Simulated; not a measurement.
**The valence band of IrO2 as photoemission sees it**

Aim: the valence spectrum of IrO2 from He I to hard X-rays, and which orbitals make each feature.

From the literature, measured:
- Spin–orbit splitting, Ir 4f core level splitting (4f5/2 - 4f7/2), approximate: 3 eV (XPS, monochromatic Al K-alpha; sintered polycrystalline pellet, fractured in vacuum; core-level 4f splitting from peak positions, not a valence band splitting). “Anomalies in the electronic structure of a 5d transition metal oxide, IrO2”, 2021, arxiv:2109.12330.
- Band energy, d-band center of the valence band photoemission spectrum relative to the Fermi level: -2.78 eV (valence band photoemission, background-corrected; rutile Ir oxide reference; Centroid computed from the measured valence band spectrum; occupied states only, includes O 2p contribution, depends on background and integration range). “Sub-10-nm-sized Au@AuxIr1−x metal-core/alloy-shell nanoparticles as highly durable catalysts for acidic water splitting”, 2024, pmc:10914371.

Method: DFT, PBE, plane-wave PAW, default files, scalar-relativistic, in the first sound run; inputs show where later runs differ.

## Step 1: The structure

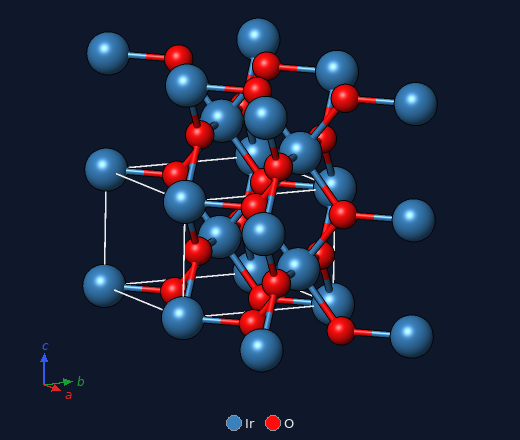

The cell as given, slightly off an axis (iridium blue, oxygen red). 2×1×2 cells are drawn. Some periodic images of atoms are drawn too.

## Step 2: Self-consistent run, DOS and bands

First the ground state, then the DOS by atom and shell, which the cross sections turn into spectra. The DOS is taken on a denser mesh than the density.

File input.yaml:

```yaml
crystal:
  lattice:
    - [4.5051, 0.0, 0.0]
    - [0.0, 4.5051, 0.0]
    - [0.0, 0.0, 3.1586]
  atoms:
    - { symbol: Ir, position: [0.5, 0.5, 0.5], spin: 0.6 }
    - { symbol: Ir, position: [0.0, 0.0, 0.0], spin: -0.6 }
    - { symbol: O, position: [0.8077, 0.1923, 0.5] }
    - { symbol: O, position: [0.6923, 0.6923, 0.0] }
    - { symbol: O, position: [0.1923, 0.8077, 0.5] }
    - { symbol: O, position: [0.3077, 0.3077, 0.0] }
magnetization:
  spin_polarized: true
kpoints:
  mp_grid: { grid: [6, 6, 8] }
  band_path:
    path:
      - [[0.0, 0.0, 0.0], [0.0, 0.5, 0.0], [0.5, 0.5, 0.0], [0.0, 0.0, 0.0], [0.0, 0.0, 0.5], [0.0, 0.5, 0.5], [0.5, 0.5, 0.5], [0.0, 0.0, 0.5]]
      - [[0.0, 0.5, 0.0], [0.0, 0.5, 0.5]]
      - [[0.5, 0.5, 0.0], [0.5, 0.5, 0.5]]
    npoints: 10
scf:
  occupations: { method: fermi_dirac, width: 0.02 }
  n_extra_bands: 16
hamiltonian:
  xc: pbe
  pseudopotentials: { kind: paw }
output:
  forces: true
  stress: true
  dos:
    projected: true
    de: 0.05
    e_range: [-30, 12]
    nscf_kmesh: { grid: [10, 10, 14] }
  fatbands: true
```

Run with:

```sh
dft run input.yaml --threads 2 --pin off --max-ram 4096MiB --backend cpu --events-out ev --progress --plain --runs-dir out
```

Numbers of over 12 decimals in the logs are rounded to 6 here.

Log:

```text
scf.n_extra_bands = 16 over 29 filled bands (N_el = 58.0): the run solves 45 bands
Engine: dft, aarch64-unknown-linux-gnu
Pseudopotentials: kind: paw
Pseudopotential: Ir, paw, valence charge 17, recommended cutoff 420 eV (normal), Ir.paw
Pseudopotential: O, paw, valence charge 6, recommended cutoff 420 eV (normal), O.paw
Functional definition: PBE
  parameter kappa = 0.804
  parameter beta = 0.066725
  exchange = pbe_x(kappa = kappa, mu = beta*pi^2/3)
  correlation = pbe_c(beta = beta)
Crystal: 6 atoms, lattice volume = 64.107 Å³
Basis set: ecut = 420 eV, 1243 PW (Γ), exchange–correlation on 64×64×48 points (8 copies of the dense FFT grid, shifted against one another)
Bands: 45, of which v1, the nominal top of the filled ones, is band 29 counted from 1 (28 counted from 0)
Symmetry: 8 space group operations
Space group: Cmmm (ITA 65), of the structure as read, at distance tolerance 4.0e-5 Å
Magnetic group: BNS 136.498 (UNI 1158), of the structure as read, at distance tolerance 4.0e-5 Å
k-points: 65 of 288
Non-local potential: Ir, projectors of the file, l = 0: 3, l = 1: 2, l = 2: 2, l = 3: 1
Non-local potential: O, projectors of the file, l = 0: 2, l = 1: 2, l = 2: 1
PAW form: soft (Blöchl's): semilocal exchange-correlation on the pseudo side does not see the compensation charge
PAW one-centre angular grid: Ir, 590 points (default); XC on 64 Gauss nodes
PAW one-centre angular grid: O, 110 points (default); XC on 64 Gauss nodes
Initial density: superposition of atomic densities (chi_scale 0.1, normalization cell, long waves kept (reshape's long-wave potential 0.00 eV rms))
Starting moments: Σ|m| = 1.2 μB on 2 of 6 sites
Starting magnetic order: altermagnet, d-wave, planar spin-momentum locking; spin-degenerate planes through Γ normal to [0 1 0], [1 0 0] of the run's lattice
Initial wavefunctions: pseudopotential atomic-orbital guess
Functional: x = pbe(κ = 0.804, μ = 0.219515), c = pbe(β = 0.066725)
iter 1 solved again at ethr=2.51e-3 eV; its pass at ethr=3.10e-3 eV (dr2=1.46e0 eV) is discarded
SCF iter   1: F=—  HF=-26134.610687 eV  |F-HF|=—  |Δ(HF+E_count)|=         —  Δρ=4.83e-2 (↑4.83e-2 ↓4.83e-2)  dr2=1.46e0  dr2_m=1.66e-1  M=0.000 μB ∫|m|=0.166 μB  β_m=0.30  ethr=2.51e-3  ⟨swp⟩=1.5  Hψ=30543  notcnv=0
Mixer restart at iter 1: flushing history
preconditioner: auto → Kerker (q_TF=auto, 2.683 Å⁻¹)  [metal: Δε(μ)=0.017 eV  Ē_g=17.239 eV  σ=0.020 eV  W_gap=0.21  n_scr=18 (ndim 8)  ℏωp=30.1 eV  f_vac=0.000  D(μ)=3.15/eV (n_scr^D=30)]
spin=Collinear: Kerker preconditioning applied to the charge; magnetization (m = ρ↑ − ρ↓) channel mixes plain (no charge-response kernel on spin).
SCF iter   2: F=—  HF=-26134.921537 eV  |F-HF|=—  |Δ(HF+E_count)|=   3.11e-1  Δρ=3.53e-2 (↑3.53e-2 ↓3.53e-2)  dr2=8.35e-1  dr2_m=8.78e-2  M=-0.000 μB ∫|m|=0.133 μB  β_m=0.65  ethr=2.51e-3  ⟨swp⟩=1.0  Hψ=5850  notcnv=0
SCF iter   3: F=—  HF=-26135.227590 eV  |F-HF|=—  |Δ(HF+E_count)|=   3.06e-1  Δρ=3.43e-3 (↑3.43e-3 ↓3.42e-3)  dr2=3.09e-2  dr2_m=2.43e-4  M=0.000 μB ∫|m|=0.025 μB  β_m=0.82  ethr=1.44e-3  ⟨swp⟩=2.8  Hψ=10592  notcnv=0  defer=484
SCF iter   4: F=—  HF=-26135.236703 eV  |F-HF|=—  |Δ(HF+E_count)|=   9.11e-3  Δρ=1.42e-3 (↑1.42e-3 ↓1.42e-3)  dr2=5.19e-3  dr2_m=1.66e-5  M=-0.000 μB ∫|m|=0.007 μB  β_m=0.87  ethr=5.33e-5  ⟨swp⟩=2.9  Hψ=9858  notcnv=0  defer=1378
SCF iter   5: F=—  HF=-26135.238892 eV  |F-HF|=—  |Δ(HF+E_count)|=   2.19e-3  Δρ=4.86e-4 (↑4.86e-4 ↓4.84e-4)  dr2=6.14e-4  dr2_m=1.41e-6  M=-0.000 μB ∫|m|=0.001 μB  β_m=0.93  ethr=8.95e-6  ⟨swp⟩=2.1  Hψ=8448  notcnv=0  defer=1378
SCF iter   6: F=—  HF=-26135.239294 eV  |F-HF|=—  |Δ(HF+E_count)|=   4.02e-4  Δρ=1.67e-4 (↑1.66e-4 ↓1.67e-4)  dr2=6.98e-5  dr2_m=2.53e-7  M=-0.000 μB ∫|m|=0.001 μB  β_m=0.97  ethr=1.06e-6  ⟨swp⟩=2.0  Hψ=8474  notcnv=0  defer=1378
SCF iter   7: F=—  HF=-26135.239280 eV  |F-HF|=—  |Δ(HF+E_count)|=   1.43e-5  Δρ=6.46e-5 (↑6.38e-5 ↓6.46e-5)  dr2=1.03e-5  dr2_m=4.16e-8  M=-0.000 μB ∫|m|=0.000 μB  β_m=0.98  ethr=1.20e-7  ⟨swp⟩=2.0  Hψ=7936  notcnv=0  defer=1378
SCF iter   8: F=—  HF=-26135.239288 eV  |F-HF|=—  |Δ(HF+E_count)|=   7.53e-6  Δρ=8.58e-5 (↑8.58e-5 ↓8.46e-5)  dr2=1.50e-5  dr2_m=6.37e-9  M=-0.000 μB ∫|m|=0.000 μB  β_m=0.77  ethr=1.77e-8  ⟨swp⟩=2.0  Hψ=8518  notcnv=0  defer=1378
SCF iter   9: F=—  HF=-26135.239286 eV  |F-HF|=—  |Δ(HF+E_count)|=   1.75e-6  Δρ=1.34e-5 (↑1.28e-5 ↓1.34e-5)  dr2=2.66e-7  dr2_m=3.00e-9  M=-0.000 μB ∫|m|=0.000 μB  β_m=0.88  ethr=1.77e-8  ⟨swp⟩=2.1  Hψ=8491  notcnv=0  defer=1378
SCF iter  10: F=—  HF=-26135.239286 eV  |F-HF|=—  |Δ(HF+E_count)|=   3.26e-7  Δρ=2.30e-6 (↑2.30e-6 ↓2.29e-6)  dr2=1.04e-8  dr2_m=1.47e-11  M=-0.000 μB ∫|m|=0.000 μB  β_m=0.94  ethr=4.59e-10  ⟨swp⟩=2.0  Hψ=8219  notcnv=0  defer=1378
SCF iter  11: F=-26135.239286 eV  HF=-26135.239286 eV  |F-HF|=3.42e-10  |Δ(HF+E_count)|=   1.19e-8  Δρ=5.34e-7 (↑5.34e-7 ↓5.07e-7)  dr2=4.56e-10  dr2_m=2.46e-12  M=-0.000 μB ∫|m|=0.000 μB  ethr=1.79e-11  ⟨swp⟩=6.3  Hψ=25835  notcnv=0
SCF 1 converged in 11 iterations: F = -26135.239286 eV  dr2 = 4.56e-10
  greatest PAW one-centre occupation: 1.000 electrons in one spin orbital (limit 2), on the Ir atom at site 0 (counted from 0), in its partial waves of l = 0
WARN: the starting moments were not kept: the SCF closed with an absolute magnetisation of 3.7e-6 μB, where they sum to 1.2 μB in size (2 sites). That is at most 0.1 of that sum. Measured as dr2_m measures the in/out step, that magnetisation stands 2.9e-12 eV from none, at or under the dr2_threshold of 1.0e-7 eV: it is no larger than a step whose dr2_m would equal this threshold. The system may hold no moment; this S [...]
NSCF: frozen V_eff on 93 k-points
NSCF: frozen V_eff on 248 k-points
SCF converged after 11 iterations
Magnetization: -0.0000 μB (29.0000 up, 29.0000 down)
Absolute magnetization: 0.0000 μB (∫|ρ↑−ρ↓|, with the PAW one-centre terms)
Spin contamination: 0.0000 ħ² per cell (⟨S²⟩ above its minimum at these occupations)
Per-site moments (μB) at R_I (Å): [(9.450630260379824e-7, 0.808669), (-1.05668651974221e-6, 0.808669), (8.671408777810784e-8, 0.808669), (-1.3752774957068874e-7, 0.808669), (8.671408777670709e-8, 0.808669), (-1.3752774961516634e-7, 0.808669)]
Free energy (F): -26135.239286 eV
Harris-Foulkes:  -26135.239286 eV  (|F-HF|=3.42e-10)
Internal energy: -26135.234933 eV  (E = F + TS)
E sigma→0 (E₀):  -26135.237110 eV
Entropy (-TS):   -0.004353 eV (-0.726 meV/atom)
Fermi energy:    14.417803 eV
--- Per-component energies (eV) ---
  E_band       = -459.106595
  E_kinetic    = 1941.751562
  E_local      = -4461.777323  (includes V_loc(G=0)·N_el)
  E_nonlocal   = 339.113192
  E_hartree    = 1648.329864
  E_xc         = -825.496216
  E_vxc        = -969.557216  (∫ρ·V_xc dr)
  E_paw        = -19078.635070  (= ΣΔE_a)
  E_vpaw       = -605.306582  (= ΣTr[D̂ρ^β])
  E_aug_tail   = 0.010020  (compensation charges beyond the density's cutoff)
  E_ewald      = -5698.530962
  E_smearing   = -0.004353  (= −TS)
  E_closure    = 0.000000  (closes the sum)
  Σ components = -26135.239286   (vs F -26135.239286, Δ=0.00e0)
--- Forces (eV/Å), atoms counted from 1 ---
  atom   1  Ir     0.00000000     0.00000000     0.00000000
  atom   2  Ir    -0.00000000    -0.00000000     0.00000000
  atom   3  O      0.06820739    -0.06820739     0.00000000
  atom   4  O     -0.06821608    -0.06821608     0.00000000
  atom   5  O     -0.06820739     0.06820739     0.00000000
  atom   6  O      0.06821608     0.06821608     0.00000000
  max |Σ_I F_I| component: 1.39e-17 eV/Å
--- Stress (GPa, compression-positive) ---
        4.571092       0.000017       0.000000
        0.000017       4.571092       0.000000
        0.000000       0.000000       5.769555
  P = ⅓ Tr σ = 4.9706 GPa (49.706 kbar)
--- Band table (eV; the first three rows and the last of 130) ---
  k-point 0 ↑: bands = [... 25 lower, 12.0574, 12.1048, 12.1255, 12.2376, 15.2676, 15.7058, 18.6247, 18.6247, ... 12 higher]
  k-point 1 ↑: bands = [... 25 lower, 12.3868, 12.3924, 12.8488, 12.8488, 15.5454, 15.6269, 18.2238, 18.2238, ... 12 higher]
  k-point 2 ↑: bands = [... 25 lower, 12.5670, 12.8300, 13.7507, 13.7507, 15.1008, 16.3736, 17.5110, 17.5110, ... 12 higher]
  k-point 64 ↓: bands = [... 25 lower, 12.6801, 13.2360, 13.2360, 13.9631, 13.9631, 16.7454, 16.7454, 17.7432, ... 12 higher]
```

Elapsed: 69 s, on 2 threads of Arm Neoverse V2, shared host; peak memory 0.78 GiB.

Numbers from this step:

```yaml
free_energy: -26135.2393 eV
energy_at_zero_smearing: -26135.2371 eV
smearing_term_ts: 0.004353 eV
fermi_energy: 14.42 eV
symmetry_operations: 8
pressure: 4.971 GPa
zero_of_energy: Fermi level
share_of_occupied_states_in_no_projected_shell: 0.0051 of the occupied states in the window
dos_at_the_fermi_level: 3.032 states/eV/cell
```

Electronic bands along the path, in eV, zero at the Fermi level; # counts the bands kept:

```csv
point,up #15,up #16,up #17,up #18,down #15,down #16,down #17,down #18
Γ,-2.36,-2.34,-2.23,0.80,-2.36,-2.34,-2.23,0.80
X,-1.28,-1.28,-0.30,-0.30,-1.28,-1.28,-0.30,-0.30
M,-2.37,-2.37,0.20,0.20,-2.37,-2.37,0.20,0.20
Γ,-2.36,-2.34,-2.23,0.80,-2.36,-2.34,-2.23,0.80
Z,-0.70,-0.70,0.23,0.23,-0.70,-0.70,0.23,0.23
R,-1.76,-1.76,0.52,0.52,-1.76,-1.76,0.52,0.52
A,-1.23,-1.23,-0.50,-0.50,-1.23,-1.23,-0.50,-0.50
Z,-0.70,-0.70,0.23,0.23,-0.70,-0.70,0.23,0.23
jump to X,-1.28,-1.28,-0.30,-0.30,-1.28,-1.28,-0.30,-0.30
R,-1.76,-1.76,0.52,0.52,-1.76,-1.76,0.52,0.52
jump to M,-2.37,-2.37,0.20,0.20,-2.37,-2.37,0.20,0.20
A,-1.23,-1.23,-0.50,-0.50,-1.23,-1.23,-0.50,-0.50
```

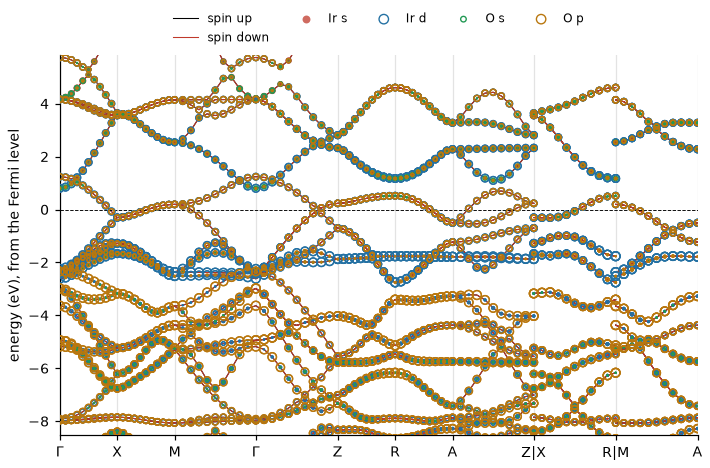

Electronic bands along the path; the two colours are the two spins; dots are coloured as in the legend, and their area grows with the weight.

The DOS has structure finer than the step of the table below, so its rows give means over 2.5 eV, whole bins alone (the curve runs from -22.7 to 12.0 eV). Peaks (eV: height): total -19.93: 6.85, -19.43: 14.5, -7.92: 15.9, -1.73: 11.2; O 2p -8.53: 3.54, -7.92: 9.48, -5.42: 4.45, -1.73: 1.64; Ir 5d -7.92: 6.14, -1.73: 9.24, 0.38: 1.85, 3.48: 1.75; Ir 6s 8.57: 0.622, 9.88: 0.600, 10.68: 0.775, 11.18: 0.563; Ir 6p* 9.47: 1.72, 10.78: 1.67, 11.07: 1.62, 11.68: 1.26.

* holds the states left over by the projection beside any projected weight of its own. Table of DOS by E, zero at the Fermi level; means over each step; values in states/eV/cell:

```csv
E (eV),total,O 2p,Ir 5d,Ir 6s,Ir 6p*,O 2s
-20.0,3.20,0.0168,0.255,0.195,0.0178,2.71
-17.5,0,0,0,0,0,0
-15.0,0,0,0,0,0,0
-12.5,0,0,0,0,0,0
-10.0,0.571,0.347,0.184,0.0315,0.00262,0.00631
-7.5,4.00,2.54,1.26,0.119,0.0305,0.0429
-5.0,4.13,3.06,0.945,0.0334,0.0528,0.0445
-2.5,3.60,1.29,2.23,0.0378,0.0265,0.0178
0.0,2.16,0.839,1.27,0.0107,0.0262,0.0168
2.5,2.16,0.633,1.25,0.0330,0.0489,0.194
5.0,1.09,0.444,0.507,0.0762,0.0212,0.0449
7.5,0.740,0.0983,0.0246,0.361,0.199,0.0572
10.0,2.16,0.157,0.0221,0.558,1.39,0.0344
```

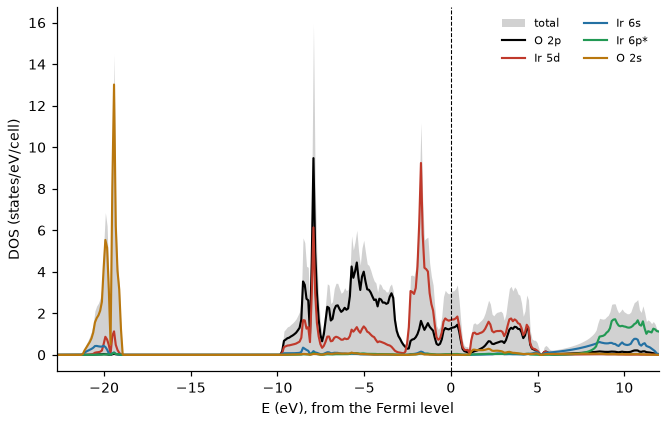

DOS, plotted against E.

This run's widths, added to any smearing of the DOS itself: Gaussian 0.1 eV, Lorentzian 0.2 eV plus 0.08 an eV of depth. The intensity by binding energy, zero at the Fermi level; values in % of the maximum within 13 eV:

```csv
binding energy (eV),21.2 eV,40.8 eV,1486.7 eV,2984.3 eV,5414.7 eV
0.0,25.6,24.0,19.0,18.8,18.8
2.5,34.1,33.0,28.0,27.9,27.8
5.0,63.3,55.8,23.5,22.5,22.4
7.5,-,44.8,23.8,23.2,23.3
10.0,-,8.33,4.70,4.53,4.56
12.5,-,1.55,1.19,1.03,1.01
15.0,-,1.06,1.42,1.09,1.02
17.5,-,2.29,4.87,3.47,3.16
20.0,-,10.6,24.9,17.7,16.3
22.5,-,1.48,3.30,2.37,2.22
```

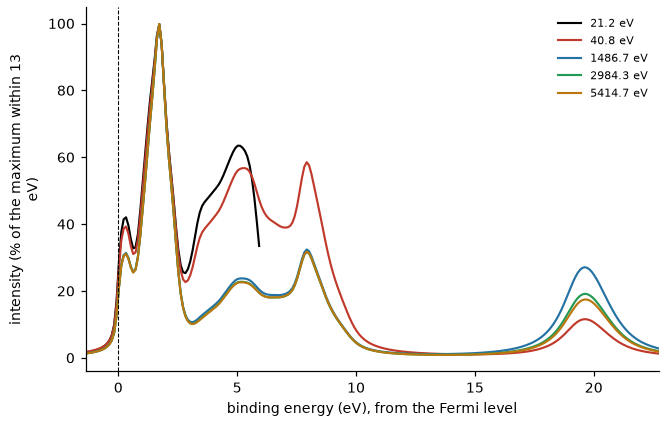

Intensity against binding energy.

Maxima picked by a test of local sharpness, so broad peaks and shoulders can be missing; peaks within 0.45 eV of a curve's cut are left out. Valence peaks, by row:

```csv
photon energy (eV),binding energy (eV),height (% of the maximum within 13 eV),main shell,its share (%)
21.2,5.05,63.54,O 2p,74.87
21.2,1.7,100,Ir 5d,79.3
21.2,0.3,42.26,Ir 5d,58.38
40.8,19.65,11.58,O 2s,66.27
40.8,7.95,58.56,O 2p,55.21
40.8,5.3,56.77,O 2p,67.14
40.8,1.7,100,Ir 5d,84.4
40.8,0.3,39.46,Ir 5d,66.76
1487,19.65,27.11,O 2s,82.95
1487,7.95,32.46,Ir 5d,93.77
1487,5.15,23.77,Ir 5d,91.02
1487,1.7,100,Ir 5d,98.62
1487,0.3,31.49,Ir 5d,97.75
2984,19.65,19.16,O 2s,75.06
2984,7.95,31.75,Ir 5d,96.29
2984,5.15,22.77,Ir 5d,95.46
2984,1.7,100,Ir 5d,99.06
2984,0.3,31.27,Ir 5d,98.85
5415,19.65,17.49,O 2s,70.63
5415,7.95,31.82,Ir 5d,95.9
5415,5.15,22.61,Ir 5d,95.93
5415,1.7,100,Ir 5d,98.87
5415,0.3,31.2,Ir 5d,98.89
```

The intensity has structure finer than the step of the table below, so its rows give means over 2.5 eV, whole bins alone (the curve runs from -22.7 to 1.38 eV). Peaks (eV: height): Ir L-beta5 -1.93: 100.0; O K -7.92: 84.9, -5.33: 100.0, -1.43: 41.0; O K, E along x -8.03: 67.5, -5.12: 93.7, -1.62: 46.1, -0.33: 48.3; O K, E along y -8.03: 67.5, -5.12: 93.7, -1.62: 46.1, -0.33: 48.3; O K, E along z -7.92: 120, -5.33: 113, -1.32: 33.1.

Shapes are the site's partial DOS without matrix elements, which overweights lines from ligand s bands. Table of intensity by emission energy less the core level's binding energy, zero at the Fermi level; means over each step; values in % of the unpolarised maximum:

```csv
emission energy less the core level's binding energy (eV),Ir L-beta5,O K,"O K, E along x","O K, E along y","O K, E along z"
-20.0,10.3,0.616,0.665,0.665,0.518
-17.5,11.1,0.568,0.574,0.574,0.555
-15.0,13.2,0.877,0.863,0.863,0.906
-12.5,21.2,2.07,2.08,2.08,2.04
-10.0,40.9,17.1,19.5,19.5,12.5
-7.5,65.0,68.5,58.1,58.1,89.4
-5.0,78.9,87.3,86.0,86.0,89.9
-2.5,95.7,41.9,50.2,50.2,25.2
0.0,74.9,17.5,22.4,22.4,7.13
```

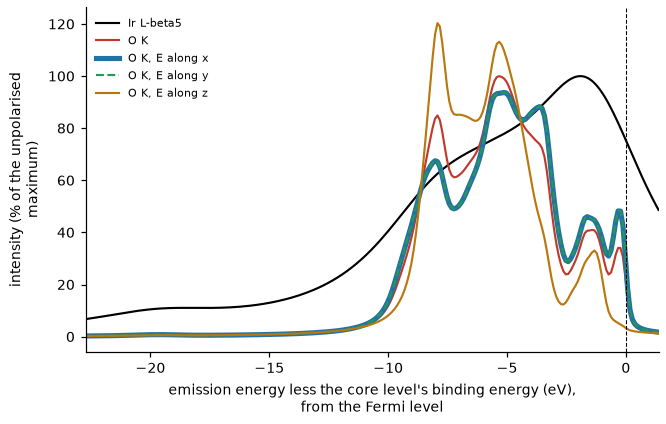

Intensity against emission energy less the core level's binding energy.

Sums over each group's atoms; left-over states aren't shared out by site. Site centres, by row:

```csv
group,element,shell,occupied states,centre of occupied part (eV),centre up to the window's top (eV)
Ir1,Ir,6s,1.062,-12.81,2.831
Ir1,Ir,5d,14.16,-4.587,-2.506
O3,O,2s,7.059,-19.14,-16.58
O3,O,2p,19.38,-5.423,-3.762
```

The spectra weight each projected shell by its atomic cross section (Dirac–Hartree–Slater) and angular factor, for linear light with the analyser at 30° from the polarisation. Broadening, on top of any smearing of the DOS itself: a Gaussian of 0.1 eV and a Lorentzian of 0.2 eV plus 0.08 times the binding energy (full widths), Fermi edge at 77 K. Curves are cut 10 eV under the photon energy, above any shell that the free atom's threshold puts out of reach, or at the lower edge of the window: 6 eV at 21.2 eV, 22.8 eV at 40.8 eV, 22.8 eV at 1486.7 eV, 22.8 eV at 2984.3 eV and 22.8 eV at 5414.7 eV. A star in tables and legends marks shells that hold the states left over by the projection (0.5 % of the filled ones), a stand-in for orbitals that the files don't project on. Dipole terms alone, which is rough above 3 keV; no background, satellites or final-state effects.

(Part 1 of 4 ends here.)

[Logs are printed without paths, hosts, clocks, repeated set-up lines and the standing remarks that a program may print on its own settings, such as how far it seeks lower states.]

[Hosts, paths, dates, database ids (printed as entryN), source tags and the programs' standing remarks are cut or masked in the printed files.]

[Maps of the electrostatic potential energy from the program leave out the sawtooth potential of an applied field or a dipole correction, so their vacuum need not be flat; work functions include it.]

[Peak lists hold at most the 14 tallest peaks of each spectrum; further lines can be left out.]
